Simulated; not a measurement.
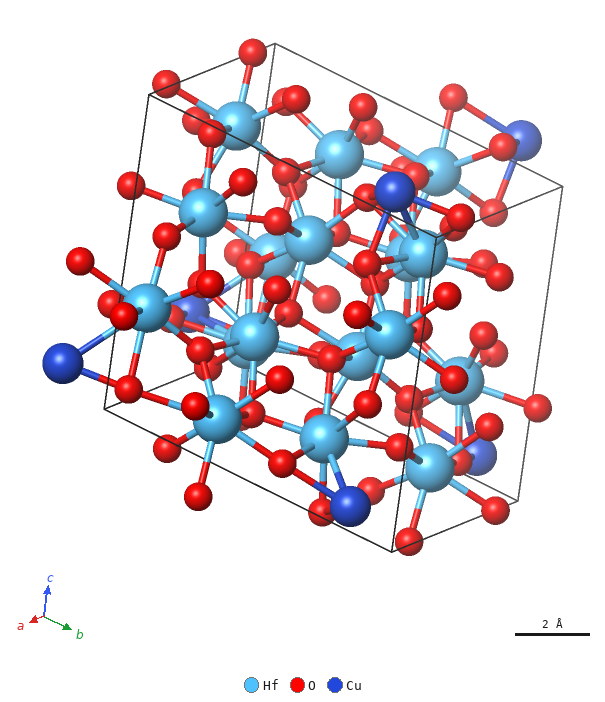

*The structure as given in the input (ball-and-stick view of the cell of the calculation, seen slightly off an axis; bonded neighbours outside the cell are drawn too). An atom can appear more than once, as a periodic image.*

# Single-point calculation, with input and output: Hf16CuO32 (part 1 of 2)

System: Hf16CuO32 (defect cell, 49 atoms in the cell).
Method: DFT PBE, scalar-relativistic, plane waves, PAW, spin-polarised.

The structure derives from a Materials Project entry.

### The input
```yaml
crystal:
  lattice:
    - [-5.219463, 5.004764, 5.032685]
    - [5.219463, -5.004764, 5.032685]
    - [5.219463, 5.004764, -5.032685]
  atoms:
    - { symbol: Hf, position: [0.269966045, 0.1532922387, 0.1567595573] }
    - { symbol: Hf, position: [0.7595147318, 0.6358589646, 0.1559446639], spin: 0.07 }
    - { symbol: Hf, position: [0.7503907799, 0.1348151739, 0.6450277859] }
    - { symbol: Hf, position: [0.2536312093, 0.6337605483, 0.6484865868] }
    - { symbol: Hf, position: [0.0018172674, 0.0923158684, 0.3635805054] }
    - { symbol: Hf, position: [0.5116943792, 0.6100765756, 0.3656475207] }
    - { symbol: Hf, position: [0.4976918812, 0.1045017899, 0.8658089336] }
    - { symbol: Hf, position: [0.0063909962, 0.5868272927, 0.8597906904], spin: 0.2 }
    - { symbol: Hf, position: [0.9857839708, 0.3669106281, 0.1324702812] }
    - { symbol: Hf, position: [0.4881295017, 0.8875952018, 0.1338223629] }
    - { symbol: Hf, position: [0.4873100321, 0.3890729486, 0.6306353814] }
    - { symbol: Hf, position: [0.9907281343, 0.8890549962, 0.6392233964] }
    - { symbol: Hf, position: [0.7383635902, 0.3543447414, 0.3481255585] }
    - { symbol: Hf, position: [0.2329198806, 0.845781953, 0.3485627828] }
    - { symbol: Hf, position: [0.2398194107, 0.3528729504, 0.8454907281] }
    - { symbol: Hf, position: [0.7188355192, 0.8562736854, 0.8361006155] }
    - { symbol: O, position: [0.2412176971, 0.3879187425, 0.2246046453] }
    - { symbol: O, position: [0.7236238864, 0.869439826, 0.2290520147] }
    - { symbol: O, position: [0.7237287938, 0.3695139824, 0.7198007841] }
    - { symbol: O, position: [0.2234408538, 0.865863308, 0.7296170607] }
    - { symbol: O, position: [0.9826589282, 0.0638296913, 0.0892084899], spin: 0.07 }
    - { symbol: O, position: [0.4773374151, 0.499694886, 0.101397574] }
    - { symbol: O, position: [0.4678528994, -0.0067389614, 0.5990012278] }
    - { symbol: O, position: [0.9754568506, 0.4971107955, 0.6012732658] }
    - { symbol: O, position: [0.4769616536, 0.1161922631, 0.0999558583] }
    - { symbol: O, position: [0.9788846747, 0.5960988625, 0.0945371359], spin: 0.2 }
    - { symbol: O, position: [0.974245103, 0.1135004359, 0.595931528] }
    - { symbol: O, position: [0.4722378371, 0.617817131, 0.59346703] }
    - { symbol: O, position: [0.723850361, 0.3738344993, 0.1099022971] }
    - { symbol: O, position: [0.223456381, 0.8745574786, 0.1043688275] }
    - { symbol: O, position: [0.2230952909, 0.3731062996, 0.6035117166] }
    - { symbol: O, position: [0.7277907759, 0.8790660545, 0.6105491338] }
    - { symbol: O, position: [0.2652096868, 0.1239203994, 0.394284666] }
    - { symbol: O, position: [0.7714649387, 0.6270166847, 0.4068573608] }
    - { symbol: O, position: [0.7510512821, 0.1269514203, 0.8915404285] }
    - { symbol: O, position: [0.2706339671, 0.6215434723, 0.9034629052] }
    - { symbol: O, position: [0.5237970062, 0.3707964034, 0.3958141469] }
    - { symbol: O, position: [0.0283084896, 0.8649071266, 0.4128945664] }
    - { symbol: O, position: [0.0153341651, 0.3521101405, 0.8842283147] }
    - { symbol: O, position: [0.5157119782, 0.8647182149, 0.8930455929] }
    - { symbol: O, position: [0.644890128, 0.1221028382, 0.3957750955] }
    - { symbol: O, position: [0.142712449, 0.612070098, 0.3954700269] }
    - { symbol: O, position: [0.1650493204, 0.1260300786, 0.8981900309] }
    - { symbol: O, position: [0.6368736464, 0.6162761599, 0.8935239623], spin: 0.2 }
    - { symbol: O, position: [0.893628584, 0.2444665779, 0.2801416256] }
    - { symbol: O, position: [0.4040119924, 0.7561363194, 0.2788163148] }
    - { symbol: O, position: [0.3986238954, 0.2490647863, 0.7691462293] }
    - { symbol: O, position: [0.8949518005, 0.7474198753, 0.7843154367], spin: 0.2 }
    - { symbol: Cu, position: [0.9639647053, 0.8309878264, 0.062570383], spin: 0.09 }
magnetization:
  spin_polarized: true
basis:
  ecutwfc: 420
  fft_grid_basis: typed
kpoints:
  mp_grid: { grid: [2, 2, 2] }
hamiltonian:
  xc: pbe
  pseudopotentials: { kind: paw }
scf:
  occupations: { method: gaussian, width: 0.05 }
output:
  forces: true
  stress: false
  eigenvalues: true
  bader: true
  write_density: true
  volumetric_format: npy
  populations: true
```

Launch command:
```bash
dft run input.yaml --threads 4 --pin off --max-ram 10240MiB --backend cpu --events-out ev --progress --plain --runs-dir out
```

### The program's output
```
Engine: dft, x86_64-unknown-linux-gnu
Pseudopotentials: kind: paw
Pseudopotential: Hf, paw, valence charge 26, recommended cutoff 420 eV (normal), Hf.paw
Pseudopotential: O, paw, valence charge 6, recommended cutoff 420 eV (normal), O.paw
Pseudopotential: Cu, paw, valence charge 19, recommended cutoff 420 eV (normal), Cu.paw
Functional definition: PBE
  parameter kappa = 0.804
  parameter beta = 0.06672455060314922
  exchange = pbe_x(kappa = kappa, mu = beta*pi^2/3)
  correlation = pbe_c(beta = beta)
Crystal: 49 atoms, lattice volume = 525.859 Å³
Basis set: ecut = 420 eV, 10293 PW (Γ), exchange–correlation on 120×120×120 points (8 copies of the dense FFT grid, shifted against one another)
Bands: 377, of which v1, the nominal top of the filled ones, is band 314 counted from 1 (313 counted from 0)
Symmetry: 1 space group operations
Space group: P1 (ITA 1), of the structure as read, at distance tolerance 8.1e-5 Å
Magnetic group: BNS 1.1 (UNI 1), of the structure as read, at distance tolerance 8.1e-5 Å
k-points: 8
Non-local potential: Hf, projectors of the file, l = 0: 3, l = 1: 2, l = 2: 2, l = 3: 3
Non-local potential: O, projectors of the file, l = 0: 2, l = 1: 2, l = 2: 1
Non-local potential: Cu, projectors of the file, l = 0: 3, l = 1: 2, l = 2: 3, l = 3: 1
PAW form: soft (Blöchl's): semilocal exchange-correlation on the pseudo side does not see the compensation charge
PAW one-centre angular grid: Hf, 590 points (default); XC on 64 Gauss nodes
PAW one-centre angular grid: O, 110 points (default); XC on 64 Gauss nodes
PAW one-centre angular grid: Cu, 590 points (default); XC on 64 Gauss nodes
Initial density: superposition of atomic densities (chi_scale 0.1, normalization cell, long waves kept (reshape's long-wave potential 0.12 eV rms))
Starting moments: Σ|m| = 1.03 μB on 7 of 49 sites
Initial wavefunctions: pseudopotential atomic-orbital guess
Functional: x = pbe(κ = 0.804, μ = 0.2195149727645171), c = pbe(β = 0.06672455060314922)
SCF iter   1: F=—  HF=-276410.887279 eV  |F-HF|=—  |Δ(HF+E_count)|=         —  Δρ=5.39e-2 (↑5.39e-2 ↓5.17e-2)  dr2=5.14e1  dr2_m=9.65e-2  M=0.001 μB ∫|m|=0.137 μB  β_m=0.30  ethr=3.10e-3  ⟨swp⟩=5.0  Hψ=17452  notcnv=0  defer=322
Mixer restart at iter 1: flushing history
preconditioner: auto → Resta (q_TF=auto, 2.809 Å⁻¹)  ε∞=5.4  [insulator: Δε(μ)=0.195 eV  Ē_g=18.794 eV  σ=0.050 eV  W_gap=0.99  n_scr=200 (ndim 8)  ℏωp=39.2 eV  f_vac=0.000  D(μ)=0.08/eV (n_scr^D=0)  ε∞_Penn≈5.4]
spin=Collinear: Resta preconditioning applied to the charge; magnetization (m = ρ↑ − ρ↓) channel mixes plain (no charge-response kernel on spin).
SCF iter   2: F=—  HF=-276402.829599 eV  |F-HF|=—  |Δ(HF+E_count)|=    8.06e0  Δρ=3.00e-2 (↑3.00e-2 ↓2.95e-2)  dr2=1.70e1  dr2_m=5.12e-2  M=0.016 μB ∫|m|=0.100 μB  β_m=0.37  ethr=3.10e-3  ⟨swp⟩=3.0  Hψ=12163  notcnv=0  defer=897
SCF iter   3: F=—  HF=-276401.869680 eV  |F-HF|=—  |Δ(HF+E_count)|=   9.60e-1  Δρ=2.18e-2 (↑2.13e-2 ↓2.18e-2)  dr2=8.44e0  dr2_m=2.19e-2  M=0.004 μB ∫|m|=0.071 μB  β_m=0.47  ethr=2.71e-3  ⟨swp⟩=2.7  Hψ=12085  notcnv=0  defer=905
SCF iter   4: F=—  HF=-276403.768640 eV  |F-HF|=—  |Δ(HF+E_count)|=    1.90e0  Δρ=9.32e-3 (↑9.07e-3 ↓9.32e-3)  dr2=1.82e0  dr2_m=1.83e-3  M=0.011 μB ∫|m|=0.034 μB  β_m=0.52  ethr=1.35e-3  ⟨swp⟩=2.2  Hψ=12075  notcnv=0  defer=895
SCF iter   5: F=—  HF=-276404.269224 eV  |F-HF|=—  |Δ(HF+E_count)|=   5.01e-1  Δρ=4.18e-3 (↑4.18e-3 ↓4.10e-3)  dr2=3.34e-1  dr2_m=3.47e-5  M=0.006 μB ∫|m|=0.012 μB  β_m=0.61  ethr=2.90e-4  ⟨swp⟩=2.1  Hψ=12025  notcnv=0  defer=894
SCF iter   6: F=—  HF=-276404.305030 eV  |F-HF|=—  |Δ(HF+E_count)|=   3.58e-2  Δρ=1.75e-3 (↑1.75e-3 ↓1.72e-3)  dr2=6.52e-2  dr2_m=4.16e-6  M=0.005 μB ∫|m|=0.007 μB  β_m=0.72  ethr=5.33e-5  ⟨swp⟩=2.0  Hψ=9570  notcnv=0  defer=894
SCF iter   7: F=—  HF=-276404.316616 eV  |F-HF|=—  |Δ(HF+E_count)|=   1.16e-2  Δρ=6.59e-4 (↑6.59e-4 ↓6.58e-4)  dr2=6.48e-3  dr2_m=2.26e-7  M=0.003 μB ∫|m|=0.003 μB  β_m=0.84  ethr=1.04e-5  ⟨swp⟩=2.0  Hψ=11120  notcnv=0  defer=894
SCF iter   8: F=—  HF=-276404.319985 eV  |F-HF|=—  |Δ(HF+E_count)|=   3.37e-3  Δρ=4.45e-4 (↑4.45e-4 ↓4.45e-4)  dr2=3.22e-3  dr2_m=1.29e-7  M=0.002 μB ∫|m|=0.002 μB  β_m=0.79  ethr=1.03e-6  ⟨swp⟩=2.0  Hψ=11896  notcnv=0  defer=894
SCF iter   9: F=—  HF=-276404.320349 eV  |F-HF|=—  |Δ(HF+E_count)|=   3.64e-4  Δρ=9.73e-5 (↑9.53e-5 ↓9.73e-5)  dr2=1.84e-4  dr2_m=1.18e-7  M=0.001 μB ∫|m|=0.002 μB  β_m=0.75  ethr=5.13e-7  ⟨swp⟩=2.2  Hψ=11006  notcnv=0  defer=894
SCF iter  10: F=—  HF=-276404.320412 eV  |F-HF|=—  |Δ(HF+E_count)|=   6.29e-5  Δρ=6.43e-5 (↑6.29e-5 ↓6.43e-5)  dr2=5.74e-5  dr2_m=4.79e-8  M=0.001 μB ∫|m|=0.001 μB  β_m=0.79  ethr=2.93e-8  ⟨swp⟩=2.0  Hψ=11056  notcnv=0  defer=894
SCF iter  11: F=—  HF=-276404.320426 eV  |F-HF|=—  |Δ(HF+E_count)|=   1.41e-5  Δρ=4.42e-5 (↑4.40e-5 ↓4.42e-5)  dr2=2.85e-5  dr2_m=1.36e-8  M=0.001 μB ∫|m|=0.001 μB  β_m=0.76  ethr=9.16e-9  ⟨swp⟩=2.0  Hψ=10792  notcnv=0  defer=894
SCF iter  12: F=—  HF=-276404.320430 eV  |F-HF|=—  |Δ(HF+E_count)|=   3.91e-6  Δρ=4.38e-5 (↑4.38e-5 ↓4.36e-5)  dr2=2.71e-5  dr2_m=8.05e-9  M=0.001 μB ∫|m|=0.001 μB  β_m=0.60  ethr=4.55e-9  ⟨swp⟩=2.0  Hψ=11056  notcnv=0  defer=894
SCF iter  13: F=—  HF=-276404.320426 eV  |F-HF|=—  |Δ(HF+E_count)|=   3.82e-6  Δρ=1.42e-5 (↑1.42e-5 ↓1.40e-5)  dr2=3.27e-6  dr2_m=5.27e-9  M=0.001 μB ∫|m|=0.001 μB  β_m=0.66  ethr=4.32e-9  ⟨swp⟩=2.0  Hψ=11048  notcnv=0  defer=894
SCF iter  14: F=—  HF=-276404.320426 eV  |F-HF|=—  |Δ(HF+E_count)|=   1.87e-7  Δρ=9.20e-6 (↑9.20e-6 ↓9.14e-6)  dr2=1.20e-6  dr2_m=3.01e-9  M=0.000 μB ∫|m|=0.000 μB  β_m=0.61  ethr=5.21e-10  ⟨swp⟩=2.0  Hψ=8554  notcnv=0  defer=894
SCF iter  15: F=—  HF=-276404.320426 eV  |F-HF|=—  |Δ(HF+E_count)|=   8.56e-8  Δρ=2.27e-6 (↑2.26e-6 ↓2.27e-6)  dr2=7.74e-8  dr2_m=1.85e-9  M=0.000 μB ∫|m|=0.000 μB  β_m=0.70  ethr=1.91e-10  ⟨swp⟩=2.0  Hψ=11048  notcnv=0  defer=894
SCF iter  16: F=—  HF=-276404.320426 eV  |F-HF|=—  |Δ(HF+E_count)|=   2.97e-8  Δρ=8.72e-7 (↑8.65e-7 ↓8.72e-7)  dr2=9.13e-9  dr2_m=7.38e-10  M=0.000 μB ∫|m|=0.000 μB  β_m=0.85  ethr=1.23e-11  ⟨swp⟩=9.4  Hψ=26432  notcnv=0
SCF iter  17: F=-276404.320426 eV  HF=-276404.320426 eV  |F-HF|=5.82e-10  |Δ(HF+E_count)|=   6.75e-9  Δρ=3.96e-7 (↑3.96e-7 ↓3.86e-7)  dr2=1.56e-9  dr2_m=3.01e-10  M=0.000 μB ∫|m|=0.000 μB  ethr=1.46e-12  ⟨swp⟩=3.0  Hψ=15592  notcnv=0
SCF 1 converged in 17 iterations: F = -276404.320426 eV  dr2 = 1.56e-9
  greatest PAW one-centre occupation: 1.000 electrons in one spin orbital (limit 2), on the Cu atom at site 48 (counted from 0), in its partial waves of l = 0
```

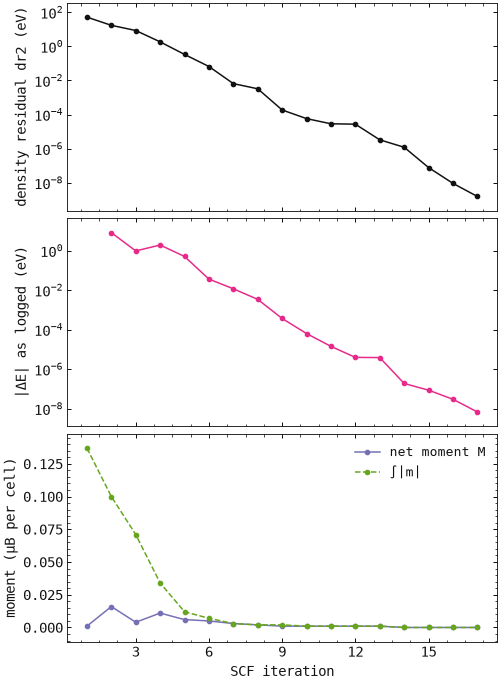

*Convergence of the self-consistent field: density residual dr2, size of the energy change and magnetic moment against the SCF iteration.*

The residual falls at every step. The net moment stays at 0.0 μB per cell, and ∫|m| falls to zero.

```
WARN: the starting moments were not kept: the SCF closed with an absolute magnetisation of 1.5e-4 μB, where they sum to 1.03 μB in size (7 sites). That is at most 0.1 of that sum. Measured as dr2_m measures the in/out step, that magnetisation stands 1.9e-9 eV from none, at or under the dr2_threshold of 1.0e-7 eV: it is no larger than a step whose dr2_m would equal this threshold. The system may hold no moment; this SCF shows only that its start led to no more than that. To try another start: raise the starting moments (crystal.atoms[].spin, magnetization.per_species, magnetization.initial_magnetization, or on a non-collinear deck that types none of these the spinor_matrix: blocks that start its atoms; where the total moment is fixed, keep their sum and leave initial_magnetization as it is; typed ones take the place of any that the run laid by itself, positive ones on a crystal's lanthanoids without a Hubbard term where scf.initial_density.shell_occupations: [] is typed) or, if the notice of its spin-set hold's release reads "site moments contracting" or "site moments show no strong build", lengthen the hold (scf.mixing.spin_hold: { on: { confirm: 4 } }). Each may lead to a state that holds a moment. A second SCF, from the converged charge density, with the starting moments and any scf.initial_density.shell_occupations laid on it anew, would have followed, and was not run: the deck does not ask for one (magnetization.retry_lost_moments is false, the default). To let it run, set magnetization.retry_lost_moments: true and run the deck again, where that key's refused combinations let it; where memory then withholds it, that run's warning says so.
SCF converged after 17 iterations
Magnetization: 0.0001 μB (313.5001 up, 313.4999 down)
Absolute magnetization: 0.0002 μB (∫|ρ↑−ρ↓|, with the PAW one-centre terms)
Spin contamination: 0.0000 ħ² per cell (⟨S²⟩ above its minimum at these occupations)
Per-site moments (μB) at R_I (Å): [(1.0621577792826844e-7, 0.8380777884529232), (9.82691262574478e-6, 0.8656139710278368), (5.053545038137256e-8, 0.8283167316498151), (1.7395638189805938e-8, 0.8282836937432647), (5.210128915435633e-6, 0.847770095332466), (1.0086797969236616e-7, 0.8312993464034114), (1.1232231966431032e-7, 0.8250821745924476), (5.566193676873606e-8, 0.84773008352999), (1.405896216694888e-6, 0.8335223618575825), (5.612057763847865e-7, 0.8362759564042679), (9.845449994773536e-7, 0.8408155868702738), (6.079442844160415e-7, 0.8362154729433517), (4.439697528035577e-8, 0.8370860811671448), (2.0771901330213277e-6, 0.8275265070772961), (1.8842949043584893e-7, 0.8423924795165443), (3.898855617637687e-7, 0.8420114338078191), (3.4744943534561265e-7, 0.8335223618575825), (1.666243653102174e-6, 0.8362759564042679), (-2.2120024746111162e-8, 0.8408155868702738), (1.3217134158311195e-7, 0.8362154729433517), (1.0243104926998908e-5, 0.7978662233191485), (3.544621913502328e-7, 0.8423924795165443), (1.555241463512394e-7, 0.8275265070772961), (-5.7714588959325775e-9, 0.8370860811671448), (6.125966937865656e-9, 0.870461985221776), (6.6566506197671635e-6, 0.8857824598830993), (9.165698502882485e-8, 0.8692540550950016), (9.398138526862021e-8, 0.8810186305540526), (9.26055390707246e-8, 0.8691743999501049), (7.959119891242946e-7, 0.8472309249116687), (4.275213731786153e-7, 0.8707217123781504), (8.46988622931342e-8, 0.8586826158968951), (1.131215874183613e-6, 0.8843832135253982), (2.28418887282864e-8, 0.8781722354994064), (1.12143844872413e-7, 0.8633581911615378), (4.1630770445187736e-8, 0.8712615951683147), (2.5870881569915043e-8, 0.863857684942167), (5.3900563023235585e-6, 0.8647887897677036), (-1.7262424404427033e-8, 0.8749284938487053), (1.754829295217606e-8, 0.8420114338078191), (7.432010466231817e-8, 0.8283167316498151), (8.497536553165985e-8, 0.8282836937432647), (8.12781333458624e-8, 0.8380777884529232), (4.345869473436157e-6, 0.8600484857412168), (-2.3137259158067228e-8, 0.847770095332466), (5.529232087508196e-8, 0.8312993464034114), (-8.640412789440633e-8, 0.8250821745924476), (-6.229694380777575e-7, 0.8721908277626778), (8.906727406538187e-6, 0.7978662233191485)]
Free energy (F): -276404.320426 eV
Harris-Foulkes:  -276404.320426 eV  (|F-HF|=5.82e-10)
Internal energy: -276404.316767 eV  (E = F + TS)
E sigma→0 (E₀):  -276404.318597 eV
Entropy (-TS):   -0.003659 eV (-0.075 meV/atom)
Fermi energy:    19.039276 eV
--- Per-component energies (eV) ---
  E_band       = 653.619928
  E_kinetic    = 12709.888591
  E_local      = -97155.564367  (includes V_loc(G=0)·N_el)
  E_nonlocal   = -17946.491944
  E_hartree    = 44641.677978
  E_xc         = -7269.740676
  E_vxc        = -7413.906154  (∫ρ·V_xc dr)
  E_paw        = -117573.495294  (= ΣΔE_a)
  E_vpaw       = 21176.259067  (= ΣTr[D̂ρ^β])
  E_aug_tail   = 0.079538  (compensation charges beyond the density's cutoff)
  E_ewald      = -93810.670592
  E_smearing   = -0.003659  (= −TS)
  E_closure    = 0.000000  (closes the sum)
  Σ components = -276404.320426   (vs F -276404.320426, Δ=0.00e0)
--- Forces (eV/Å), atoms counted from 1 ---
  atom   1  Hf     0.00795223     0.03049744     0.05708304
  atom   2  Hf    -0.00230235    -0.02057782    -0.00596448
  atom   3  Hf    -0.00445382     0.00967938    -0.01046165
  atom   4  Hf    -0.01367696     0.00173503    -0.00217331
  atom   5  Hf     0.00061109    -0.02703803     0.00578816
  atom   6  Hf    -0.00359130    -0.00398958    -0.00327105
  atom   7  Hf    -0.00099770    -0.02037184    -0.02041044
  atom   8  Hf    -0.03364150    -0.00551929     0.03362157
  atom   9  Hf    -0.19291828    -0.01847916    -0.02955368
  atom  10  Hf     0.00758603    -0.02645475    -0.00702505
  atom  11  Hf     0.02796125    -0.01184305    -0.02648708
  atom  12  Hf     0.00610511     0.00137512     0.02115533
  atom  13  Hf    -0.01189667    -0.00607524     0.01083811
  atom  14  Hf     0.00937692    -0.02113890     0.01275010
  atom  15  Hf    -0.02849494     0.01193040     0.00253637
  atom  16  Hf     0.00746134    -0.01420839    -0.02513385
  atom  17  O     -0.00302301     0.03301409     0.03482586
  atom  18  O     -0.02218059     0.00399161     0.00195974
  atom  19  O      0.00042370     0.01679403     0.00752539
  atom  20  O      0.00622882     0.00772261    -0.00992488
  atom  21  O      0.11055854    -0.01906905    -0.05336799
  atom  22  O      0.00441517     0.01816128     0.01036269
  atom  23  O      0.00396802    -0.00766829     0.00576419
  atom  24  O      0.01362421    -0.00097917    -0.01348361
  atom  25  O      0.00568604     0.00025008    -0.00582242
  atom  26  O      0.15913466     0.02462444    -0.02761125
  atom  27  O      0.01191281    -0.00089395    -0.01733943
  atom  28  O      0.00404240    -0.00616856     0.00148517
  atom  29  O      0.01408172     0.00895656     0.00846698
  atom  30  O     -0.04022767     0.02638594     0.05451217
  atom  31  O     -0.00479246    -0.00174205     0.00178673
  atom  32  O     -0.00232849     0.01545045    -0.00303183
  atom  33  O      0.01351347     0.02050785     0.01817255
  atom  34  O      0.00062922     0.00088825    -0.00539882
  atom  35  O     -0.01568632    -0.00480344    -0.00027104
  atom  36  O      0.00877984    -0.00698598     0.00603389
  atom  37  O     -0.00883107    -0.01433875     0.00653808
  atom  38  O      0.00749038    -0.01184998    -0.00746290
  atom  39  O      0.00928957    -0.01845298     0.00134347
  atom  40  O     -0.00616470     0.00995574    -0.00183467
  atom  41  O      0.00266182     0.00946621    -0.00496227
  atom  42  O      0.00775534    -0.01514361    -0.00043734
  atom  43  O     -0.00219405     0.01359896     0.00040545
  atom  44  O     -0.00861308    -0.02476641    -0.02864561
  atom  45  O      0.01809651     0.01753091     0.00247514
  atom  46  O      0.00442163     0.00031456     0.00822932
  atom  47  O     -0.00732615     0.01032573     0.00936267
  atom  48  O      0.02689855     0.01090022    -0.00105826
```

The run behind this (49 atoms in its input) took 4.1 min of wall time on 4 threads of Intel Xeon Platinum 8488C (Sapphire Rapids), with a peak memory of 5.1 GiB. The host was shared with other jobs. The program was a development build.
